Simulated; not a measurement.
# C₂H₅InO: one molecule under many settings

How do the results and run time of C₂H₅InO respond when the settings are drawn wide?

The runs use an electronic-structure code, Gaussian basis; the settings change from run to run.

### 1 The molecule

The structure was relaxed beforehand with PBE0-D4 in a triple-zeta def2 set. In takes a core potential in def2 sets; no spin-orbit term is included.

9 atoms, charge 0, spin multiplicity 1.

Atoms are counted from 1 here; the program's logs count them from 0.

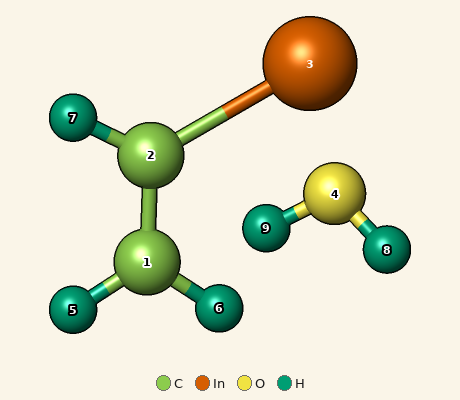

The structure; carbon green, indium orange, oxygen yellow, hydrogen teal; atoms are numbered from 1 in the order of the file.

### 2 HSE06/def2-TZVP

Options: multiplicity 3, a point charge of 2.00 e beside it.

Input file in.yaml:

```yaml
crystal:
  periodic: [false, false, false]
  atoms:
    - {symbol: C, position_ang: [0.059739, 1.148229, -0.620978]}
    - {symbol: C, position_ang: [0.621071, -0.001125, -1.012050]}
    - {symbol: In, position_ang: [-0.593921, -1.938070, -1.000194]}
    - {symbol: O, position_ang: [-0.317766, -1.228149, 1.509125]}
    - {symbol: H, position_ang: [0.560917, 2.116760, -0.660611]}
    - {symbol: H, position_ang: [-0.969987, 1.196356, -0.255244]}
    - {symbol: H, position_ang: [1.646039, 0.083746, -1.385168]}
    - {symbol: H, position_ang: [-0.980867, -1.042865, 2.178728]}
    - {symbol: H, position_ang: [0.063274, -0.381182, 1.229191]}
basis:
  gaussian: {orbitals: def2-TZVP, point_charges: [{charge: 2.00, position_ang: [5.208, 0.094, 0.159]}]}
magnetization: {spin_polarized: true, initial_magnetization: 2}
hamiltonian: {xc: {name: HSE06}}
```

Started as:

```console
$ dft run in.yaml --threads 2 --pin off --events-out ev --progress --plain --max-ram 4352MiB
```

Log:

```text
Functional definition: HSE06
  name "HSE06"
  cite "Heyd, Scuseria & Ernzerhof, J. Chem. Phys. 118, 8207 (2003) doi:10.1063/1.1564060"
  cite "Krukau, Vydrov, Izmaylov & Scuseria, J. Chem. Phys. 125, 224106 (2006) doi:10.1063/1.2404663"
  cite "Heyd & Scuseria, J. Chem. Phys. 120, 7274 (2004) doi:10.1063/1.1668634"
  cite "Ernzerhof & Perdew, J. Chem. Phys. 109, 3313 (1998) doi:10.1063/1.476928"
  cite "Perdew, Burke & Ernzerhof, Phys. Rev. Lett. 77, 3865 (1996) doi:10.1103/PhysRevLett.77.3865"
  parent pbe
  parameter a = 0.25
  parameter omega = 0.11/bohr
  # The whole range is PBE's own exchange, as in plane waves. The composition of these papers is wPBEh.
  exchange = pbe_x - a*pbe_x_sr(omega) + a*exact_x_sr(omega)
  correlation = pbe_c
1212 factors; their error is unknown
89 factors; integrals over basis functions are off by at most 4.2e-7 eV
mean field evaluation 1: about -9346.9711 eV, gradient 6.6e1 eV
mean field evaluation 2: about -9156.4383 eV, gradient 1.5e2 eV
mean field evaluation 4: about -9364.7025 eV, gradient 3.2e1 eV
mean field evaluation 8: about -9370.3674 eV, gradient 4.0e-1 eV
mean field evaluation 16: about -9370.4121 eV, gradient 7.9e-3 eV
mean field evaluation 32: about -9369.3614 eV, gradient 7.0e0 eV
mean field -9370.41206428 eV, -344.3562918687 hartree, gradient 2.0e-5 eV, S^2 2.005449; 4 other end points of the search recorded, 0 dependent functions left out
reference -9370.41212289 eV, -344.3562940226 hartree; 24, 22 occupied and 149, 151 virtual orbitals, 1212 factors
Total energy: -9370.41212289 eV, -344.3562940226 hartree
```

Run time: 12 s. Hardware: 2 threads of Arm Neoverse V1, shared host; peak memory 0.54 GiB.

⟨S²⟩ 2.005.

### 3 wPBEh/def2-TZVPP

Set apart from the defaults: high accuracy.

Changes to in.yaml since step 2:

```diff
@@ -13,4 +13,5 @@
 basis:
-  gaussian: {orbitals: def2-TZVP, point_charges: [{charge: 2.00, position_ang: [5.208, 0.094, 0.159]}]}
-magnetization: {spin_polarized: true, initial_magnetization: 2}
-hamiltonian: {xc: {name: HSE06}}
+  gaussian: {orbitals: def2-TZVPP}
+hamiltonian: {xc: {name: wPBEh}}
+accuracy: high
+output: {forces: true}
```

Launched as before.

Log (excerpt; [...] marks lines left out):

```text
Functional definition: wPBEh
  name "wPBEh"
  cite "Heyd, Scuseria & Ernzerhof, J. Chem. Phys. 118, 8207 (2003) doi:10.1063/1.1564060"
  cite "Krukau, Vydrov, Izmaylov & Scuseria, J. Chem. Phys. 125, 224106 (2006) doi:10.1063/1.2404663"
  cite "Heyd & Scuseria, J. Chem. Phys. 120, 7274 (2004) doi:10.1063/1.1668634"
  cite "Ernzerhof & Perdew, J. Chem. Phys. 109, 3313 (1998) doi:10.1063/1.476928"
  cite "Perdew, Burke & Ernzerhof, Phys. Rev. Lett. 77, 3865 (1996) doi:10.1103/PhysRevLett.77.3865"
  parent pbe
[...]
3942 factors; integrals over basis functions are off by at most 6.7e-9 eV
125 factors; integrals over basis functions are off by at most 1.6e-9 eV
[...]
mean field -9373.00748997 eV, -344.4516720038 hartree, gradient 4.2e-8 eV, S^2 0.000000; 0 other end points of the search recorded, 0 dependent functions left out
[...]
reference -9373.00749473 eV, -344.4516721788 hartree; 23, 23 occupied and 190, 190 virtual orbitals, 3942 factors
Total energy: -9373.00749473 eV, -344.4516721788 hartree
Atom 0 at     0.059739     1.148229    -0.620978 Å, force    -0.012387     0.022538    -0.003706 eV/Å
Atom 1 at     0.621071    -0.001125    -1.012050 Å, force     0.036520     0.034130    -0.009911 eV/Å
Atom 2 at    -0.593921    -1.938070    -1.000194 Å, force    -0.005267    -0.008390     0.025611 eV/Å
Atom 3 at    -0.317766    -1.228149     1.509125 Å, force    -0.026050     0.069470     0.028646 eV/Å
Atom 4 at     0.560917     2.116760    -0.660611 Å, force    -0.011896    -0.024356     0.002143 eV/Å
Atom 5 at    -0.969987     1.196356    -0.255244 Å, force     0.032723    -0.001459    -0.005885 eV/Å
Atom 6 at     1.646039     0.083746    -1.385168 Å, force    -0.027045    -0.004082     0.005048 eV/Å
Atom 7 at    -0.980867    -1.042865     2.178728 Å, force     0.070881    -0.006420    -0.072367 eV/Å
Atom 8 at     0.063274    -0.381182     1.229191 Å, force    -0.057478    -0.081430     0.030420 eV/Å
Dipole moment:    -0.114063     0.179943     0.335197 e Å
```

Wall time 29 s (2 threads of Arm Neoverse V1, shared host); peak memory 1.4 GiB.

Largest force 0.104 eV/Å, dipole 1.91 D.

### 4 wB97M-V/def2-mTZVPP

This run has atoms shaken by 0.08 Å.

Input file in.yaml:

```yaml
crystal:
  periodic: [false, false, false]
  atoms:
    - {symbol: C, position_ang: [0.098445, 1.091145, -0.696889]}
    - {symbol: C, position_ang: [0.705443, -0.022707, -1.022667]}
    - {symbol: In, position_ang: [-0.556735, -2.084007, -1.033673]}
    - {symbol: O, position_ang: [-0.331663, -1.184175, 1.547289]}
    - {symbol: H, position_ang: [0.487892, 2.128056, -0.689229]}
    - {symbol: H, position_ang: [-0.981829, 1.191029, -0.183598]}
    - {symbol: H, position_ang: [1.696510, -0.015195, -1.300211]}
    - {symbol: H, position_ang: [-1.048668, -0.944198, 2.271507]}
    - {symbol: H, position_ang: [0.038857, -0.496704, 1.211414]}
basis:
  gaussian: {orbitals: def2-mTZVPP}
hamiltonian: {xc: {name: wB97M-V}}
output: {forces: true}
```

The command is unchanged.

Log (excerpt; [...] marks lines left out):

```text
Functional definition: wB97M-V
  name "wB97M-V"
  cite "Mardirossian & Head-Gordon, J. Chem. Phys. 144, 214110 (2016) doi:10.1063/1.4952647"
  cite "Becke, J. Chem. Phys. 107, 8554 (1997) doi:10.1063/1.475007"
  cite "Vydrov & Van Voorhis, J. Chem. Phys. 133, 244103 (2010) doi:10.1063/1.3521275"
  # Of w^i u^j: cxij and so on, Table III.
[...]
  gx(w, u) = 1 - cx + cx01*u + cx10*w
  gss(w, u) = css00 + css04*u^4 + css10*w + css20*w^2 + css43*w^4*u^3
  gos(w, u) = cos00 + cos10*w + (cos20 + cos21*u)*w^2 + (cos60 + cos61*u)*w^6
[...]
      + integral(e_c_pw_mod_opposite_spin*gos(b97_w_opposite, b97_u_opposite)) + vv10(b, c)
1243 factors; integrals over basis functions are off by at most 1.2e-3 eV
296 factors; integrals over basis functions are off by at most 1.5e-5 eV
[...]
Total energy: -9372.96649140 eV, -344.4501653339 hartree
Atom 0 at     0.098445     1.091145    -0.696889 Å, force    -2.560291     2.356987     1.967538 eV/Å
Atom 1 at     0.705443    -0.022707    -1.022667 Å, force    -2.378906    -2.088663     0.600741 eV/Å
Atom 2 at    -0.556735    -2.084007    -1.033673 Å, force     0.397350     0.774651     0.167714 eV/Å
Atom 3 at    -0.331663    -1.184175     1.547289 Å, force    -6.220170    -7.279507     5.669823 eV/Å
Atom 4 at     0.487892     2.128056    -0.689229 Å, force     0.363406    -0.616151    -0.278046 eV/Å
Atom 5 at    -0.981829     1.191029    -0.183598 Å, force     1.938800    -0.781938    -1.421636 eV/Å
Atom 6 at     1.696510    -0.015195    -1.300211 Å, force     2.254215     0.389405    -0.944706 eV/Å
Atom 7 at    -1.048668    -0.944198     2.271507 Å, force     2.535719    -0.439818    -2.549816 eV/Å
Atom 8 at     0.038857    -0.496704     1.211414 Å, force     3.669878     7.685034    -3.211612 eV/Å
Dipole moment:    -0.169494     0.016718     0.316256 e Å
```

Wall time 13 s (2 threads of Arm Neoverse V1, shared host).

Largest force 11.128 eV/Å, dipole 1.73 D.

### 5 PBE0/ANO-RCC-VTZP

Options: a grid of angular degree 23, D3(BJ) dispersion.

Input file in.yaml:

```yaml
crystal:
  periodic: [false, false, false]
  atoms:
    - {symbol: C, position_ang: [0.059739, 1.148229, -0.620978]}
    - {symbol: C, position_ang: [0.621071, -0.001125, -1.012050]}
    - {symbol: In, position_ang: [-0.593921, -1.938070, -1.000194]}
    - {symbol: O, position_ang: [-0.317766, -1.228149, 1.509125]}
    - {symbol: H, position_ang: [0.560917, 2.116760, -0.660611]}
    - {symbol: H, position_ang: [-0.969987, 1.196356, -0.255244]}
    - {symbol: H, position_ang: [1.646039, 0.083746, -1.385168]}
    - {symbol: H, position_ang: [-0.980867, -1.042865, 2.178728]}
    - {symbol: H, position_ang: [0.063274, -0.381182, 1.229191]}
basis:
  gaussian: {orbitals: ANO-RCC-VTZP, final_grid: {core_spheres: 8, valence_spheres: 7, degree: 23}}
hamiltonian: {xc: {name: PBE0}, dispersion: d3bj}
output: {forces: true}
```

The command is unchanged.

Log (excerpt; [...] marks lines left out):

```text
Functional definition: PBE0
  name "PBE0"
  cite "Adamo & Barone, J. Chem. Phys. 110, 6158 (1999) doi:10.1063/1.478522"
  cite "Perdew, Burke & Ernzerhof, Phys. Rev. Lett. 77, 3865 (1996) doi:10.1103/PhysRevLett.77.3865"
  parent pbe
[...]
1716 factors; their error is unknown
[...]
mean field -164220.00665788 eV, -6034.9739323586 hartree, gradient 2.1e-5 eV, S^2 0.000000; 0 other end points of the search recorded, 0 dependent functions left out
[...]
reference -164220.00673052 eV, -6034.9739350281 hartree; 37, 37 occupied and 191, 191 virtual orbitals, 1716 factors
Total energy: -164220.17908310 eV, -6034.9802688688 hartree
Relativity: scalar
Atom 0 at     0.059739     1.148229    -0.620978 Å, force    -0.013768     0.032745    -0.000528 eV/Å
Atom 1 at     0.621071    -0.001125    -1.012050 Å, force     0.034123     0.014036    -0.001624 eV/Å
Atom 2 at    -0.593921    -1.938070    -1.000194 Å, force    -0.001335    -0.013340    -0.051560 eV/Å
Atom 3 at    -0.317766    -1.228149     1.509125 Å, force    -0.011839     0.071695     0.079932 eV/Å
Atom 4 at     0.560917     2.116760    -0.660611 Å, force    -0.013697    -0.037115     0.004108 eV/Å
Atom 5 at    -0.969987     1.196356    -0.255244 Å, force     0.032923    -0.002170    -0.007817 eV/Å
Atom 6 at     1.646039     0.083746    -1.385168 Å, force    -0.037797    -0.008027     0.008219 eV/Å
Atom 7 at    -0.980867    -1.042865     2.178728 Å, force     0.070486     0.002587    -0.062977 eV/Å
Atom 8 at     0.063274    -0.381182     1.229191 Å, force    -0.059097    -0.060411     0.032247 eV/Å
Dipole moment:    -0.107397     0.190152     0.313287 e Å
```

It took 17 s on 2 threads of Arm Neoverse V1, shared host; peak memory 0.92 GiB.

Largest force 0.108 eV/Å, dipole 1.83 D.

### 6 BLYP/def2-mTZVP

This run has finite nuclei, D3(BJ) dispersion.

Changes to in.yaml since step 5:

```diff
@@ -13,4 +13,4 @@
 basis:
-  gaussian: {orbitals: ANO-RCC-VTZP, final_grid: {core_spheres: 8, valence_spheres: 7, degree: 23}}
-hamiltonian: {xc: {name: PBE0}, dispersion: d3bj}
+  gaussian: {orbitals: def2-mTZVP, nuclear_model: gaussian}
+hamiltonian: {xc: {name: BLYP}, dispersion: d3bj}
 output: {forces: true}
```

Same command.

Log (excerpt; [...] marks lines left out):

```text
Functional definition: BLYP
  name "BLYP"
  cite "Becke, Phys. Rev. A 38, 3098 (1988) doi:10.1103/PhysRevA.38.3098"
  cite "Lee, Yang & Parr, Phys. Rev. B 37, 785 (1988) doi:10.1103/PhysRevB.37.785"
[...]
1104 factors; their error is unknown
[...]
mean field -9374.66551135 eV, -344.5126031657 hartree, gradient 3.3e-5 eV, S^2 0.000000; 0 other end points of the search recorded, 0 dependent functions left out
[...]
reference -9374.66588010 eV, -344.5126167169 hartree; 23, 23 occupied and 90, 90 virtual orbitals, 1104 factors
Total energy: -9375.09428074 eV, -344.5283601499 hartree
Atom 0 at     0.059739     1.148229    -0.620978 Å, force    -0.146231     0.363188     0.100431 eV/Å
Atom 1 at     0.621071    -0.001125    -1.012050 Å, force     0.337326    -0.142955    -0.132323 eV/Å
Atom 2 at    -0.593921    -1.938070    -1.000194 Å, force    -0.303062    -0.543408    -0.257058 eV/Å
Atom 3 at    -0.317766    -1.228149     1.509125 Å, force     0.352208    -0.816139    -0.147584 eV/Å
Atom 4 at     0.560917     2.116760    -0.660611 Å, force     0.060231     0.214616     0.008584 eV/Å
Atom 5 at    -0.969987     1.196356    -0.255244 Å, force    -0.181977     0.053820     0.069433 eV/Å
Atom 6 at     1.646039     0.083746    -1.385168 Å, force     0.202694    -0.003849    -0.084889 eV/Å
Atom 7 at    -0.980867    -1.042865     2.178728 Å, force    -0.566019     0.212577     0.547322 eV/Å
Atom 8 at     0.063274    -0.381182     1.229191 Å, force     0.244830     0.662149    -0.103916 eV/Å
Dipole moment:    -0.116163     0.157544     0.324763 e Å
```

Wall time 1.9 s (2 threads of Arm Neoverse V1, shared host).

Largest force 0.901 eV/Å, dipole 1.82 D.

[end of part 1 of 2]
